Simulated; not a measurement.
# Optical response of CsBr

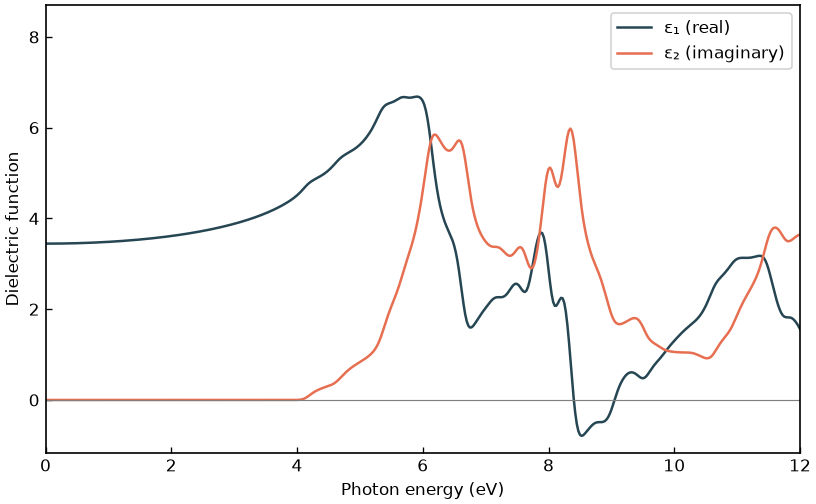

CsBr in the cubic space group Pm3̄m, with a = 4.286 Å. The response was computed with PBEsol and spin–orbit coupling, for independent particles, on a mesh of 8 × 8 × 8 k-points with the bands interpolated in between, with Gaussian lines of 0.17 eV full width.

The curve of ε₁ starts from ε∞ = 3.45, which gives a refractive index of 1.86 for light well below the gap. ε₂ is largest at 8.3 eV (5.98) and almost as large at 6.2 eV, with a further clear peak at 8.0 eV. ε₁ dips below zero between 8.4 and 9.1 eV. The smallest vertical gap is 4.15 eV; what little ε₂ shows below it comes from the line width.

No excitons are included, and in a crystal with so wide a gap they dominate the measured onset. Local fields are left out too. The gap of PBEsol is as a rule too small: direct transitions that show just above it here may need more energy in the real crystal.

The run (SCF, optical response and bands, PBEsol, spin-orbit, CsBr, 2 atoms, k-mesh 5×5×5, cutoff 420 eV, dense mesh 8×8×8) took 1.7 min on 4 threads of Arm Neoverse N1, shared host.
